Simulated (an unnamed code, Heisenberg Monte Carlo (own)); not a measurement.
# MnC4N6: the spin model worked by hand

Given the computed couplings of MnC4N6, work out by hand what they imply, and check the program's own numbers.

Main program and level: unnamed code; PBEsol with U = 4 eV on Mn d; plane-wave spin-polarised DFT, collinear, default PAW files, exchange couplings from one run's states.

In doubt: warnings of the run leave room for a lower electronic state (unnamed code), so energies may not be the lowest and differences between runs may mislead; couplings from runs with rigid moments are approximate, which bears on exchange couplings and what follows from them.

**1. The structure**

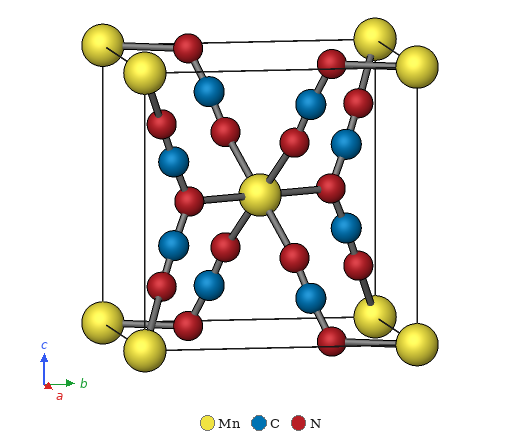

Start, viewed slightly off an axis; manganese yellow, carbon blue, nitrogen red. Some periodic images of atoms are drawn too.

Structure file:

```xyz
22
Lattice="6.2615 0.0000 0.0000 0.0000 7.4434 0.0000 0.0000 0.0000 7.5212" Properties=species:S:1:pos:R:3 pbc="T T T"
Mn    0.0000    0.0000    0.0000
Mn    3.1308    3.7217    3.7606
C     4.6258    1.0892    2.6250
C     4.6258    1.0892    4.8962
C     1.4951    2.6325    6.3856
C     1.6357    6.3542    2.6250
C     4.7665    4.8109    1.1356
C     1.6357    6.3542    4.8962
C     1.4951    2.6325    1.1356
C     4.7665    4.8109    6.3856
N     1.3185    6.7413    1.5609
N     4.4492    4.4238    5.3215
N     1.0836    2.1318    0.0000
N     1.3185    6.7413    5.9603
N     1.8123    3.0196    2.1997
N     2.0471    5.8535    3.7606
N     1.8123    3.0196    5.3215
N     4.9431    0.7021    5.9603
N     5.1779    5.3117    0.0000
N     4.9431    0.7021    1.5609
N     4.2144    1.5899    3.7606
N     4.4492    4.4238    2.1997
```

**2. The couplings**

Input file input.yaml:

```yaml
crystal:
  lattice:
    - [6.261533, 0.0, 0.0]
    - [0.0, 7.443409, 0.0]
    - [0.0, 0.0, 7.521227]
  atoms:
    - { symbol: Mn, position: [0.0, 0.0, 0.0], spin: 4.2 }
    - { symbol: Mn, position: [0.5, 0.5, 0.5], spin: -4.2 }
    - { symbol: C, position: [0.738769, 0.146335, 0.34901] }
    - { symbol: C, position: [0.738769, 0.146335, 0.65099] }
    - { symbol: C, position: [0.238769, 0.353665, 0.84901] }
    - { symbol: C, position: [0.261231, 0.853665, 0.34901] }
    - { symbol: C, position: [0.761231, 0.646335, 0.15099] }
    - { symbol: C, position: [0.261231, 0.853665, 0.65099] }
    - { symbol: C, position: [0.238769, 0.353665, 0.15099] }
    - { symbol: C, position: [0.761231, 0.646335, 0.84901] }
    - { symbol: "N", position: [0.210565, 0.905674, 0.20753] }
    - { symbol: "N", position: [0.710565, 0.594326, 0.70753] }
    - { symbol: "N", position: [0.173064, 0.286395, 0.0] }
    - { symbol: "N", position: [0.210565, 0.905674, 0.79247] }
    - { symbol: "N", position: [0.289435, 0.405674, 0.29247] }
    - { symbol: "N", position: [0.326936, 0.786395, 0.5] }
    - { symbol: "N", position: [0.289435, 0.405674, 0.70753] }
    - { symbol: "N", position: [0.789435, 0.094326, 0.79247] }
    - { symbol: "N", position: [0.826936, 0.713605, 0.0] }
    - { symbol: "N", position: [0.789435, 0.094326, 0.20753] }
    - { symbol: "N", position: [0.673064, 0.213605, 0.5] }
    - { symbol: "N", position: [0.710565, 0.594326, 0.29247] }
magnetization:
  spin_polarized: true
kpoints:
  mp_grid: { grid: [6, 4, 4] }
  band_path:
    path:
      - [0.0, 0.0, 0.0]
      - [0.0, 0.0, -0.5]
      - [0.0, 0.5, -0.5]
      - [0.0, 0.5, 0.0]
      - [0.0, 0.0, 0.0]
      - [-0.5, 0.5, 0.0]
      - [-0.5, 0.5, -0.5]
    npoints: 11
hamiltonian:
  xc: pbesol
  hubbard:
    sites: [{ species: Mn, l: d, u_eff: 4.0, starting_ns: occupation_matrices }]
    projectors: ortho-atomic
scf:
  occupations: { method: fermi_dirac, width: 0.1 }
  lower_state_search: "off"
output:
  write_bands: true
  eigenstates:
    nscf_kmesh: { grid: [6, 4, 4] }
    top_band: c91
    exchange_couplings: { magnetic: [{ species: Mn }] }
checkpoint:
  read: ground.run
```

Launch:

```
> dft run input.yaml --threads 16 --pin off --max-ram 30720MiB --backend cpu --events-out ev --progress --plain --runs-dir out
```

Numbers of over 12 decimals in the logs are rounded to 6 here.

Output:

```text
[...]
k-point 0 ↑: bands = [... 57 lower, 0.4483, 0.4610, 0.5576, 0.8882, 5.1142, 5.1621, 5.4878, 5.7884, ... 23 higher]
  k-point 1 ↑: bands = [... 57 lower, 0.4522, 0.4556, 0.5361, 0.9524, 5.0658, 5.2980, 5.4112, 5.6147, ... 23 higher]
  k-point 2 ↑: bands = [... 57 lower, 0.3832, 0.4342, 0.6051, 1.0465, 4.9975, 5.2229, 5.6000, 5.7262, ... 23 higher]
  k-point 41 ↓: bands = [... 57 lower, 0.3312, 0.4574, 0.6255, 1.0073, 5.0960, 5.3857, 5.4003, 5.6731, ... 23 higher]
Occupation matrices written to <dir>
[key lines of the parts left out:]
SCF converged after 11 iterations
Magnetization: 0.0000 μB (61.0000 up, 61.0000 down)
Free energy (F): -14244.746354 eV
Fermi energy:    3.011384 eV
```

Elapsed: 5.3 min, on 16 threads of Arm Neoverse V2, shared host; peak memory 5.7 GiB; 78 min of CPU time.

This run about the antiferromagnetic state, at constrained moments, gave the couplings below. The convention is E = −Σ J_ij e_i·e_j over ordered pairs of unit vectors, so every pair counts twice and J > 0 favours parallel moments. The Mn atoms that carry the moments see the same couplings, so one of them stands for all; s is +1 for neighbours whose moment is parallel in this state and −1 for opposed ones.

```
distance (Å)  neighbours z   s   J (meV)
        6.15             8  -1    -0.415
        6.26             2  +1  -0.00123
        7.44             2  +1     9e-05
        7.52             2  +1    -0.302
```

Shells beyond 7.52 Å are left out: from this cut on the running sum stays, over the next shells, within 2.5 % of the sum out to 10.6 Å, so closeness to the program's value is partly built in; the exercise shows the formula.

**3. The molecular field**

Replace the neighbours of one spin by their thermal mean, ⟨e_j⟩ = s_j m ẑ. Since each pair enters the energy twice, the spin feels E = −h e_z with h = 2 J₀ m and J₀ = Σ z s J. A classical unit vector in this field has m = L(h/k_BT), and the Langevin function starts as L(x) ≈ x/3. A solution with m ≠ 0 first appears where 2 J₀/(3 k_BT) = 1.

| distance (Å) | z × s × J | term (meV) | running J₀ (meV) | 2 J₀/3k_B (K) |
| --- | --- | --- | --- | --- |
| 6.15 | 8 × (-1) × (-0.415) | 3.32 | 3.32 | 25.7 |
| 6.26 | 2 × (+1) × (-0.00123) | -0.00246 | 3.32 | 25.7 |
| 7.44 | 2 × (+1) × (9e-05) | 1.8e-4 | 3.32 | 25.7 |
| 7.52 | 2 × (+1) × (-0.302) | -0.604 | 2.71 | 21.0 |

With k_B = 0.08617 meV/K: T = 2 × 2.714 / (3 × 0.08617) = 21.0 K. The program, summing all shells, gives 21.0 K.

**4. Energies of other orders**

The energy of a collinear order is −Σ z s J a spin, with the signs s of that order. Summed by program over every pair out to 10.6 Å, against the free energies of self-consistent runs at a smearing of 0.1 eV (meV a magnetic atom, above «antiferro +−»; q in fractions of the reciprocal vectors of the smallest cell):

| typed order | from the couplings | self-consistent | largest moment (μB) |
| --- | --- | --- | --- |
| ferro ++ | 6.64 | 6.71 | 4.19 |

**5. Results**

```
J₀ from the table                     : 2.71 meV
mean-field temperature by hand        : 21.0 K
mean-field temperature of the program : 21.0 K
```

The table gives J₀ = 2.71 meV and a mean-field temperature of 21.0 K, 0.054 % from the program's value. Summed by distance, the neighbours at 6.15 Å support the order most, with 3.32 meV. The negative terms, 2 of 4, work against the order and lower J₀ by 0.606 meV together. The couplings miss the energies of the other orders by up to 1 %; leaving out the last 1 Å of pairs moves the sums by under 0.01 meV. Fluctuations lower the estimate: 13.6 K by Tyablikov, 14.2 K by Monte Carlo (own code), smoothed heat-capacity peak and 15.6 K by its susceptibility peak, against 21.0 K in mean field.

**Limits.** In sibling runs with other settings (the kind of rotation, the Hubbard U, the functional and Hund's J; 6 of 6 at rigid moments) the mean-field temperature, where this order stays the lowest by its couplings, runs from 17.3 to 67.7 K. This exercise is set only for crystals whose listed pairs give the program's mean-field value within 4 %, so that agreement is no test of the method. Temperatures are for classical spins of fixed length. The cell is a computed entry of a database, at its computed volume; whether it is the phase that this substance takes at low temperature was not checked, so the results belong to this structure alone. Left out of this account: 1 Monte Carlo run that failed a check (kept pairs that miss the full mean field or do not join the spins in all directions, a cold end out of equilibrium, or a doubtful anisotropy). The program's own search for lower states was off in the run that this rests on.

[Logs and program files are shortened in this print: banners, set-up blocks, solver, clock and traceback lines can be left out without a mark of their own.]

[Logs are printed without paths, hosts, clocks, repeated set-up lines and the standing remarks that a program may print on its own settings, such as how far it seeks lower states.]

[Hosts, paths, dates, database ids (printed as entryN), source tags and the programs' standing remarks are cut or masked in the printed files.]

[Where a cell is said to come from a database of computed structures, the database is the Materials Project.]
